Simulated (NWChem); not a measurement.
**AgI (SMILES [Ag][I]): TPSSh/def2-SVP (core potential)**

Wanted: a geometry optimisation of AgI. 

Program for the calculation: NWChem 7.3.0.

2 further runs of the same task are left out: 2 set aside as unsound or not needed.

**What was measured.**

Huber and Herzberg, Constants of Diatomic Molecules quotes, for the gas: bond length 2.54462 Å.

How close the calculation comes is told below.

## Step 1: The system as given

The species is AgI (2 atoms), meant as a singlet with charge 0. As SMILES, `[Ag][I]`. The bond length is the measured one. The run starts from this shape.

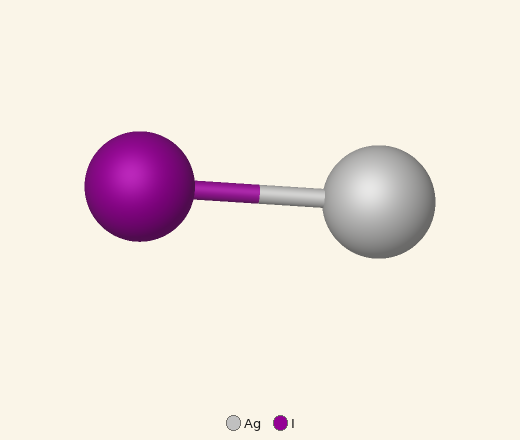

The structure, seen from a chosen angle (silver light grey, iodine purple).

## Step 2: A geometry optimisation at TPSSh/def2-SVP (core potential)

agi.nw reads:

```
start agi
title "AgI"
memory stack 880 mb heap 220 mb global 1100 mb
charge 0

geometry units angstroms
  Ag       0.000000       0.000000       0.000000
  I        0.000000       0.000000       2.544621
end

basis spherical bse
  * library def2-SVP
end

ecp bse
  Ag library def2-SVP
  I library def2-SVP
end

dft
  xc xctpssh
  mult 1
  grid fine
  convergence energy 1e-08
  maxiter 100
  mulliken
  print low
end

driver
  tight
  maxiter 40
end

task dft optimize
```

Launch:

```
nwchem agi.nw > agi.out
```

Standard output:

```text
[...]
 Group name             C4v
[...]
 d= 0,ls=0.0,diis     1   -444.4891704429 -5.43D+02  2.01D-02  4.36D-01     0.8
[...]
         Total DFT energy =     -444.552439135943
[...]
@    0    -444.55243914  0.0D+00  0.00711  0.00711  0.00000  0.00000      5.2
[...]
         Total DFT energy =     -444.552537034963
[...]
@    1    -444.55269028 -2.5D-04  0.00114  0.00114  0.01787  0.03096     11.6
[...]
@    2    -444.55269753 -7.2D-06  0.00009  0.00009  0.00341  0.00591     15.6
[...]
         Total DFT energy =     -444.552697564006
[...]
         Total DFT energy =   -444.552697564006
[...]
@    3    -444.55269756 -3.2D-08  0.00000  0.00000  0.00029  0.00050     18.4
[...]
 d= 0,ls=0.0,diis     2   -444.5526975741  2.91D-10  1.18D-06  2.47D-09    19.3
         Total DFT energy =     -444.552697574116
      One electron energy =     -973.641090428150
           Coulomb energy =      468.056050304953
    Exchange-Corr. energy =      -36.236023077756
 Nuclear repulsion energy =       97.268365626838
[...]
      Total Density - Mulliken Population Analysis
     ---------------------------------------------
    Atom       Charge   Shell Charges
 -----------   ------   -------------------------------------------------------
    1 Ag  19    18.72  -0.49  1.68  0.80  0.52  0.04  5.97  0.12  0.10  8.94  1.03  0.00
    2 I   25    25.28   0.22  1.83  1.32  0.60  3.11  2.94  2.58  2.67  9.79  0.23
[...]
         Total DFT energy =   -444.552697574116
                         DFT ENERGY GRADIENTS
    atom               coordinates                        gradient
                 x          y          z           x          y          z
   1 Ag      0.000000   0.000000  -2.585957    0.000000   0.000000  -0.000000
   2 I       0.000000   0.000000   2.297439    0.000000   0.000000   0.000000
[...]
@    4    -444.55269757 -1.0D-08  0.00000  0.00000  0.00001  0.00001     20.9
[...]
      Optimization converged
[...]
@    4    -444.55269757 -1.0D-08  0.00000  0.00000  0.00001  0.00001     20.9
[...]
```

Wall time 22 s (1 thread of Intel Xeon 6975P-C (Granite Rapids), shared host); peak memory 0.11 GiB.

The path in brief:

```
step  energy from the first frame kept (eV)
   0                                 0.0000
   1                                -0.0068
   2                                -0.0070
   3                                -0.0070
   4                                -0.0070
```

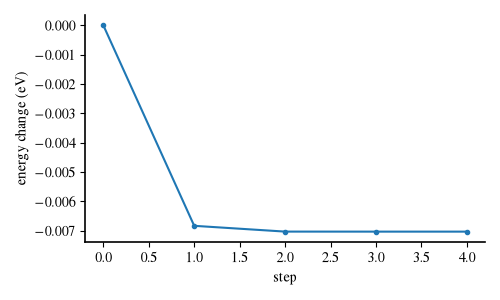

Energy along the run.

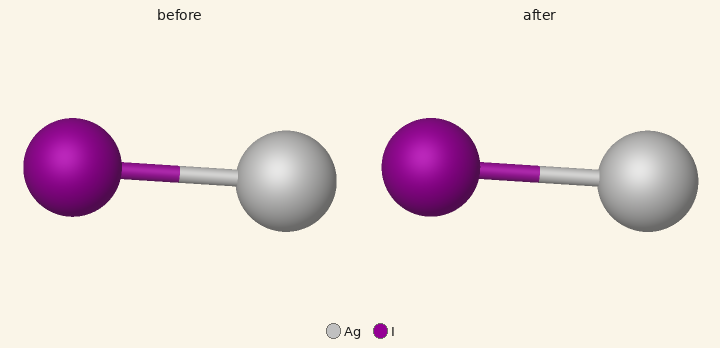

Before and after, at one scale.

After the run. Bond lengths: Ag1–I2 2.584 Å.

## Step 3: Results

Level: TPSSh/def2-SVP (core potential).

```
               quantity          value
total energy at the end  -444.55270 Eh
            bond length        2.584 Å
```

What this shows: At the final geometry: Bond lengths: Ag1–I2 2.584 Å. The optimisation took 5 steps and changed the energy by -0.007 eV. Experiment gives 2.545 Å for the bond length (Huber and Herzberg, Constants of Diatomic Molecules), so the computed value is 0.040 Å (1.6 %) too high.
